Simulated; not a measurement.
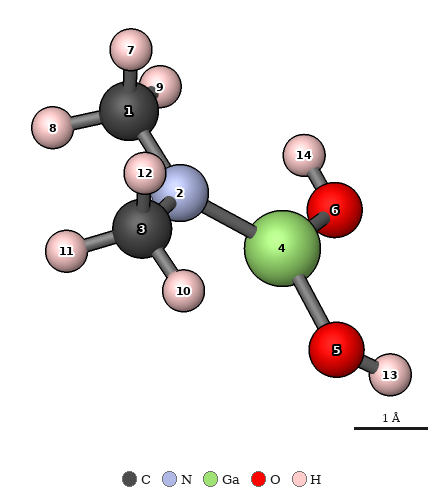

*The input geometry (ball-and-stick view, seen at a tilt; atoms are numbered from 1 in the order of the input). Sticks mark near contacts.*

Bond lengths as drawn: C–H 1.09 to 1.10 Å, C–N 1.44 Å, Ga–N 1.81 Å, Ga–O 1.78 Å and H–O 0.96 Å.

**Molecular dynamics of C2H8GaNO2**

The run: molecular dynamics of C2H8GaNO2, SMILES C[N](C)[Ga]([OH])[OH]. Method and program: RKS BLYP/6-31G*.

The geometry comes from this level: PBE0-D4/def2-TZVP. Figures and captions count atoms from 1; the log counts them from 0 in places.

Input
```yaml
crystal:
  periodic: [false, false, false]
  atoms:
    - {symbol: C, position_ang: [-0.607927, -1.291690, 0.869289]}
    - {symbol: N, position_ang: [0.187167, -0.299581, 0.199137]}
    - {symbol: C, position_ang: [1.608009, -0.507478, 0.324697]}
    - {symbol: Ga, position_ang: [-0.493429, 1.094177, -0.726854]}
    - {symbol: O, position_ang: [0.648103, 2.223977, -1.492877]}
    - {symbol: O, position_ang: [-2.230939, 1.440237, -0.942663]}
    - {symbol: H, position_ang: [-0.400839, -1.317574, 1.949317]}
    - {symbol: H, position_ang: [-0.414672, -2.301032, 0.476977]}
    - {symbol: H, position_ang: [-1.675497, -1.092382, 0.746184]}
    - {symbol: H, position_ang: [2.160751, 0.272484, -0.201807]}
    - {symbol: H, position_ang: [1.911178, -1.477754, -0.095027]}
    - {symbol: H, position_ang: [1.925083, -0.493476, 1.377681]}
    - {symbol: H, position_ang: [0.206632, 2.933707, -1.963696]}
    - {symbol: H, position_ang: [-2.823621, 0.816383, -0.520347]}
basis:
  gaussian: {orbitals: "6-31G*"}
hamiltonian: {xc: {name: BLYP}}
md: {timestep: 0.5 fs, n_steps: 20, ensemble: nvt_langevin, temperature: 1500, initial_velocities: maxwell_boltzmann, friction: 0.01, seed: 301}
```

Command:
```bash
dft run in.yaml --threads 4 --pin off --events-out ev --progress --plain --max-ram 11315MiB
```

Output
```
Functional definition: BLYP
  name "BLYP"
  cite "Becke, Phys. Rev. A 38, 3098 (1988) doi:10.1103/PhysRevA.38.3098"
  cite "Lee, Yang & Parr, Phys. Rev. B 37, 785 (1988) doi:10.1103/PhysRevB.37.785"
  parameter beta = 0.0042
  parameter a = 0.04918
  parameter b = 0.132
  parameter c = 0.2533
  parameter d = 0.349
  exchange = b88_x(beta = beta)
  correlation = lyp_c(a = a, b = b, c = c, d = d)
1536 factors; their error is unknown
mean field evaluation 1: about -60135.8783 eV, gradient 1.1e2 eV
mean field evaluation 2: about -60026.3591 eV, gradient 2.3e2 eV
mean field evaluation 4: about -60157.8579 eV, gradient 3.1e1 eV
mean field evaluation 8: about -60159.5620 eV, gradient 4.1e-1 eV
mean field evaluation 16: about -60159.4896 eV, gradient 3.2e-4 eV
mean field -60159.48964811 eV, -2210.8204670015 hartree, gradient 1.7e-5 eV, S^2 0.000000; 0 other end points of the search recorded, 0 dependent functions left out
the calculation of the forces begins
reference -60159.49003752 eV, -2210.8204813119 hartree; 37, 37 occupied and 89, 89 virtual orbitals, 1536 factors
md step     0: t =     0.00 fs  T =  1392.9 K  F+E_penalty+E_count = -60159.48964811 eV  E_kin = 2.520570 eV  (31 SCF iters)
these checks for a lower state are left out or cut short: starts, cluster_reference, orbital_swaps, neighbouring_geometries, increment
1536 factors; their error is unknown
mean field -60159.46446848 eV, -2210.8195416672 hartree, gradient 1.2e-5 eV, S^2 0.000000; 0 other end points of the search recorded, 0 dependent functions left out
[... from here on the field's lines of each further geometry are left out, up to the last ...]
md step     1: t =     0.50 fs  T =  1404.5 K  F+E_penalty+E_count = -60159.46446848 eV  E_kin = 2.541715 eV  (32 SCF iters)
md step     2: t =     1.00 fs  T =  1317.9 K  F+E_penalty+E_count = -60159.38990600 eV  E_kin = 2.384922 eV  (32 SCF iters)
md step     3: t =     1.50 fs  T =  1277.3 K  F+E_penalty+E_count = -60159.28309296 eV  E_kin = 2.311487 eV  (32 SCF iters)
md step     4: t =     2.00 fs  T =  1198.8 K  F+E_penalty+E_count = -60159.16809285 eV  E_kin = 2.169419 eV  (32 SCF iters)
md step     5: t =     2.50 fs  T =  1083.6 K  F+E_penalty+E_count = -60159.06643294 eV  E_kin = 1.960972 eV  (33 SCF iters)
md step     6: t =     3.00 fs  T =  1107.4 K  F+E_penalty+E_count = -60158.98193223 eV  E_kin = 2.004083 eV  (32 SCF iters)
md step     7: t =     3.50 fs  T =  1001.1 K  F+E_penalty+E_count = -60158.90127120 eV  E_kin = 1.811603 eV  (32 SCF iters)
md step     8: t =     4.00 fs  T =   922.4 K  F+E_penalty+E_count = -60158.81205061 eV  E_kin = 1.669280 eV  (33 SCF iters)
md step     9: t =     4.50 fs  T =   887.0 K  F+E_penalty+E_count = -60158.72187349 eV  E_kin = 1.605219 eV  (33 SCF iters)
md step    10: t =     5.00 fs  T =   846.9 K  F+E_penalty+E_count = -60158.64231674 eV  E_kin = 1.532514 eV  (34 SCF iters)
md step    11: t =     5.50 fs  T =   861.0 K  F+E_penalty+E_count = -60158.57702228 eV  E_kin = 1.558042 eV  (34 SCF iters)
md step    12: t =     6.00 fs  T =   834.6 K  F+E_penalty+E_count = -60158.52025655 eV  E_kin = 1.510406 eV  (34 SCF iters)
md step    13: t =     6.50 fs  T =   770.2 K  F+E_penalty+E_count = -60158.47430427 eV  E_kin = 1.393841 eV  (34 SCF iters)
md step    14: t =     7.00 fs  T =   825.6 K  F+E_penalty+E_count = -60158.45385284 eV  E_kin = 1.494124 eV  (34 SCF iters)
md step    15: t =     7.50 fs  T =   790.8 K  F+E_penalty+E_count = -60158.45557541 eV  E_kin = 1.431090 eV  (33 SCF iters)
md step    16: t =     8.00 fs  T =   809.4 K  F+E_penalty+E_count = -60158.47756595 eV  E_kin = 1.464734 eV  (35 SCF iters)
md step    17: t =     8.50 fs  T =   813.6 K  F+E_penalty+E_count = -60158.52757575 eV  E_kin = 1.472372 eV  (35 SCF iters)
md step    18: t =     9.00 fs  T =   866.5 K  F+E_penalty+E_count = -60158.60443369 eV  E_kin = 1.568044 eV  (33 SCF iters)
md step    19: t =     9.50 fs  T =   976.6 K  F+E_penalty+E_count = -60158.68651359 eV  E_kin = 1.767257 eV  (34 SCF iters)
the calculation of the forces begins
reference -60158.74927295 eV, -2210.7932587161 hartree; 37, 37 occupied and 89, 89 virtual orbitals, 1536 factors
1536 factors; their error is unknown
mean field evaluation 192: about -60158.8252 eV, gradient 8.8e-2 eV
mean field -60158.74888710 eV, -2210.7932445363 hartree, gradient 3.1e-5 eV, S^2 0.000000; 1 other end points of the search recorded, 0 dependent functions left out
the calculation of the forces begins
reference -60158.74927295 eV, -2210.7932587161 hartree; 37, 37 occupied and 89, 89 virtual orbitals, 1536 factors
md step    20: t =    10.00 fs  T =  1018.4 K  F+E_penalty+E_count = -60158.74888710 eV  E_kin = 1.842894 eV  (32 SCF iters)
```

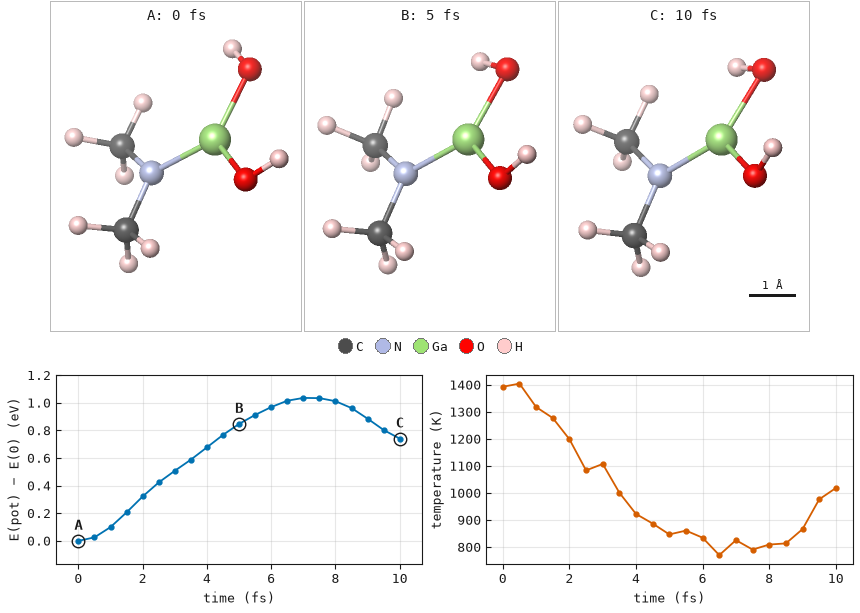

*Frames of the molecular dynamics (ball-and-stick, seen at a tilt) above the curves, on which the letters mark them.*

The trajectory kept here has 21 frames over 10 fs. The temperature starts at 1393 K, ranges from 770 to 1405 K and averages 856 K over the second half. The potential energy ends 0.741 eV above its first value. After an unweighted best fit of the last frame on the first, the root-mean-square displacement is 0.24 Å, and H14 has moved furthest (0.45 Å).

```
Total energy: -60158.74927295 eV, -2210.7932587161 hartree
Atom 0 at    -0.606690    -1.239628     1.038909 Å, force    -1.575977     2.784583    -0.196119 eV/Å
Atom 1 at     0.249376    -0.344230     0.185917 Å, force     0.265409    -0.313232     0.399739 eV/Å
Atom 2 at     1.769056    -0.436027     0.288378 Å, force    -1.897845    -0.544986    -0.833251 eV/Å
Atom 3 at    -0.488927     1.085202    -0.716699 Å, force     0.273673     0.628761    -0.391810 eV/Å
Atom 4 at     0.538675     2.283770    -1.560526 Å, force     1.044613     0.350123    -0.209141 eV/Å
Atom 5 at    -2.271479     1.428423    -1.078869 Å, force     1.100953     0.686867    -0.268401 eV/Å
Atom 6 at    -0.537063    -1.047178     2.108591 Å, force     0.946329    -0.018751     0.727823 eV/Å
Atom 7 at    -0.570839    -2.304673     0.888000 Å, force     0.217301    -0.818885    -0.609118 eV/Å
Atom 8 at    -1.695088    -0.838893     0.943611 Å, force     1.132440    -0.977345    -0.515637 eV/Å
Atom 9 at     2.248992     0.347478    -0.305501 Å, force    -0.123106     0.256872    -0.106978 eV/Å
Atom 10 at     2.023059    -1.403498    -0.173107 Å, force     0.517329    -0.140836     0.342541 eV/Å
Atom 11 at     2.082617    -0.343434     1.316928 Å, force     0.382009    -0.166709     0.752631 eV/Å
Atom 12 at     0.125814     3.165724    -1.650257 Å, force    -0.243767    -0.132655     0.013366 eV/Å
Atom 13 at    -2.425015     0.644332    -0.566689 Å, force    -2.039363    -1.593808     0.894353 eV/Å
Dipole moment:     0.110122    -0.343331     0.488744 e Å
```

Trajectory as extended XYZ (Å, eV, eV/Å), 7 of the 21 frames kept, from step=0 to step=20
```
14
Properties=species:S:1:pos:R:3:forces:R:3 step=0 time_fs=0.0 energy=-60159.48965 temperature=1392.9
C    -0.6079   -1.2917    0.8693   -0.2636  -0.2328   0.1578
N     0.1872   -0.2996    0.1991    0.0308  -0.0233   0.0159
C     1.6080   -0.5075    0.3247    0.4067   0.0047  -0.0071
Ga   -0.4934    1.0942   -0.7269   -0.1199  -0.0397   0.0273
O     0.6481    2.2240   -1.4929    1.1089  -0.1734   0.1062
O    -2.2309    1.4402   -0.9427   -0.3084   0.9188  -0.6113
H    -0.4008   -1.3176    1.9493    0.0571  -0.0350   0.3745
H    -0.4147   -2.3010    0.4770    0.0525  -0.3599  -0.1116
H    -1.6755   -1.0924    0.7462   -0.3506   0.0690  -0.0427
H     2.1608    0.2725   -0.2018    0.1804   0.2271  -0.1534
H     1.9112   -1.4778   -0.0950    0.1296  -0.3310  -0.1317
H     1.9251   -0.4935    1.3777    0.1339  -0.0061   0.3545
H     0.2066    2.9337   -1.9637   -0.5358   0.6759  -0.4473
H    -2.8236    0.8164   -0.5203   -0.5214  -0.6944   0.4689
14
Properties=species:S:1:pos:R:3:forces:R:3 step=3 time_fs=1.5 energy=-60159.28309 temperature=1277.3
C    -0.5943   -1.2801    0.8840   -0.1788  -0.1058   2.0114
N     0.1900   -0.3053    0.1987    0.8879  -0.2234   0.0967
C     1.6376   -0.5015    0.3174   -0.0185   2.0744   1.3756
Ga   -0.4961    1.0903   -0.7249   -0.0989   0.2173  -0.1340
O     0.6321    2.2254   -1.5013    0.7265   0.7856  -0.4894
O    -2.2384    1.4409   -0.9633   -0.3144   0.5028  -0.3167
H    -0.4734   -1.3074    2.0136    0.4646   0.2457  -0.5190
H    -0.5144   -2.3184    0.5957    0.5985  -0.8393  -0.7253
H    -1.6296   -1.0670    0.8016   -1.6052   0.4680  -0.4210
H     2.2060    0.2879   -0.2056   -0.2362   0.0525  -0.0689
H     1.9078   -1.4134   -0.1223    0.7202  -1.9741  -0.5801
H     1.9813   -0.4406    1.4031   -0.2907  -0.3332  -0.7561
H     0.2086    3.0047   -1.9317   -0.0550  -0.3857   0.2108
H    -2.7367    0.7476   -0.5138   -0.5998  -0.4847   0.3160
14
Properties=species:S:1:pos:R:3:forces:R:3 step=7 time_fs=3.5 energy=-60158.90127 temperature=1001.1
C    -0.5783   -1.2664    0.9062   -1.5984  -1.1559   2.9457
N     0.1965   -0.3137    0.1981    1.6151  -0.3341   0.2676
C     1.6771   -0.4862    0.3148   -0.2942   1.8633   0.6248
Ga   -0.4971    1.0864   -0.7234   -0.0843   0.5467  -0.3209
O     0.6113    2.2334   -1.5168    0.5324   1.4620  -0.7286
O    -2.2489    1.4447   -0.9926   -0.8847  -1.5487   0.9772
H    -0.5594   -1.2842    2.0766    1.0836   0.4467  -1.0775
H    -0.6087   -2.3752    0.7178    0.8471   0.4636  -0.8782
H    -1.6197   -1.0033    0.8722   -1.2104   0.3633  -0.7304
H     2.2373    0.3182   -0.2242   -0.5315  -0.2614   0.0280
H     1.9079   -1.4071   -0.1685    0.7686  -1.3103  -0.0769
H     2.0391   -0.3845    1.3892   -0.3941  -0.6051  -0.7613
H     0.2021    3.0803   -1.8770    0.2121  -1.1991   0.5215
H    -2.6361    0.6390   -0.4988   -0.0613   1.2690  -0.7909
14
Properties=species:S:1:pos:R:3:forces:R:3 step=10 time_fs=5.0 energy=-60158.64232 temperature=846.9
C    -0.5700   -1.2576    0.9274   -3.2394  -1.2040   2.7963
N     0.2049   -0.3220    0.1944    1.8263  -0.2741   0.3049
C     1.7068   -0.4692    0.3120   -0.7682  -0.1579  -0.6857
Ga   -0.4980    1.0850   -0.7227    0.0112   0.7336  -0.4213
O     0.5980    2.2422   -1.5274    0.6183   1.3988  -0.6127
O    -2.2556    1.4475   -1.0149   -0.7822  -2.5361   1.5956
H    -0.5973   -1.2409    2.0938    1.3754   0.3675  -0.9679
H    -0.6434   -2.4067    0.7719    0.8700   1.3363  -0.8281
H    -1.6497   -0.9400    0.9086    0.1981  -0.1965  -0.8371
H     2.2436    0.3188   -0.2474   -0.3590  -0.0093  -0.1440
H     1.9270   -1.4449   -0.1970    0.4931   0.3376   0.7984
H     2.0610   -0.3572    1.3616   -0.1859  -0.5943  -0.1795
H     0.2103    3.1199   -1.8321    0.1364  -1.2527   0.4637
H    -2.5649    0.5855   -0.4899   -0.1940   2.0511  -1.2826
14
Properties=species:S:1:pos:R:3:forces:R:3 step=13 time_fs=6.5 energy=-60158.47430 temperature=770.2
C    -0.5703   -1.2540    0.9590   -3.8628  -0.4091   1.7199
N     0.2160   -0.3299    0.1910    1.6032  -0.3190   0.3626
C     1.7338   -0.4553    0.3073   -1.8026  -1.8546  -1.5759
Ga   -0.4974    1.0847   -0.7215    0.1225   0.8281  -0.4743
O     0.5820    2.2561   -1.5376    0.8824   0.7392  -0.3327
O    -2.2626    1.4477   -1.0354   -0.2821  -2.5256   1.6327
H    -0.6063   -1.1914    2.0858    1.4713   0.2595  -0.1801
H    -0.6452   -2.4091    0.8128    0.7110   1.5100  -0.7618
H    -1.6899   -0.8797    0.9414    1.2611  -0.7629  -0.8723
H     2.2404    0.3065   -0.2554    0.1241   0.7453  -0.6583
H     1.9596   -1.4642   -0.2136    0.3343   1.0974   1.1875
H     2.0583   -0.3432    1.3269    0.2748  -0.4852   0.9255
H     0.2078    3.1393   -1.7811   -0.1407  -0.6765   0.2261
H    -2.5001    0.5764   -0.5002   -0.6966   1.8533  -1.1988
14
Properties=species:S:1:pos:R:3:forces:R:3 step=17 time_fs=8.5 energy=-60158.52758 temperature=813.6
C    -0.5850   -1.2467    1.0062   -3.1253   1.0229  -0.0004
N     0.2340   -0.3398    0.1869    0.8961  -0.3718   0.4255
C     1.7570   -0.4428    0.2976   -2.3458  -2.0933  -2.1921
Ga   -0.4927    1.0846   -0.7178    0.2606   0.7884  -0.4694
O     0.5573    2.2724   -1.5516    1.1584   0.0474  -0.1449
O    -2.2680    1.4373   -1.0607    0.5686  -0.9156   0.7194
H    -0.5814   -1.1185    2.0836    1.2990   0.2124   0.9641
H    -0.6156   -2.3671    0.8649    0.4139   0.7542  -0.6902
H    -1.7125   -0.8371    0.9550    1.6277  -1.0895  -0.7153
H     2.2425    0.3178   -0.2765    0.2076   0.8785  -0.6873
H     1.9996   -1.4461   -0.2061    0.3181   0.9292   1.0307
H     2.0567   -0.3345    1.2968    0.6929  -0.2858   1.8991
H     0.1663    3.1484   -1.7107   -0.3964   0.0602   0.0135
H    -2.4361    0.6140   -0.5375   -1.5756   0.0627  -0.1528
14
Properties=species:S:1:pos:R:3:forces:R:3 step=20 time_fs=10.0 energy=-60158.74889 temperature=1018.4
C    -0.6067   -1.2396    1.0389   -1.5760   2.7846  -0.1961
N     0.2494   -0.3442    0.1859    0.2654  -0.3132   0.3997
C     1.7691   -0.4360    0.2884   -1.8978  -0.5450  -0.8333
Ga   -0.4889    1.0852   -0.7167    0.2737   0.6288  -0.3918
O     0.5387    2.2838   -1.5605    1.0446   0.3501  -0.2091
O    -2.2715    1.4284   -1.0789    1.1010   0.6869  -0.2684
H    -0.5371   -1.0472    2.1086    0.9463  -0.0188   0.7278
H    -0.5708   -2.3047    0.8880    0.2173  -0.8189  -0.6091
H    -1.6951   -0.8389    0.9436    1.1324  -0.9773  -0.5156
H     2.2490    0.3475   -0.3055   -0.1231   0.2569  -0.1070
H     2.0231   -1.4035   -0.1731    0.5173  -0.1408   0.3425
H     2.0826   -0.3434    1.3169    0.3820  -0.1667   0.7526
H     0.1258    3.1657   -1.6503   -0.2438  -0.1327   0.0134
H    -2.4250    0.6443   -0.5667   -2.0394  -1.5938   0.8944
```

Summary

```tsv
quantity	value
outcome	finished
mean temperature over the second half	856 K
trajectory	20 steps, 10 fs
ensemble	nvt_langevin
temperature in the input	1500 K
time step	0.5 fs
potential energy (last step)	−60158.7493 eV
SCF solution under orbital rotations (last step)	stable
largest force (length of the vector) (last step)	3.206 eV/Å
dipole moment (last step)	2.92 D
hardware	4 threads of Arm Neoverse V1, 23 GiB of memory available, shared host
wall time	44 s (CPU time 2.8 min)
peak memory	0.2 GiB
```

Notes

So short a trajectory is not equilibrated. The logged temperature at the start can lie below the typed one, since it is counted over all degrees of freedom. The temperature stays far from the 1500 K of the thermostat over the second half: the run isn't equilibrated.
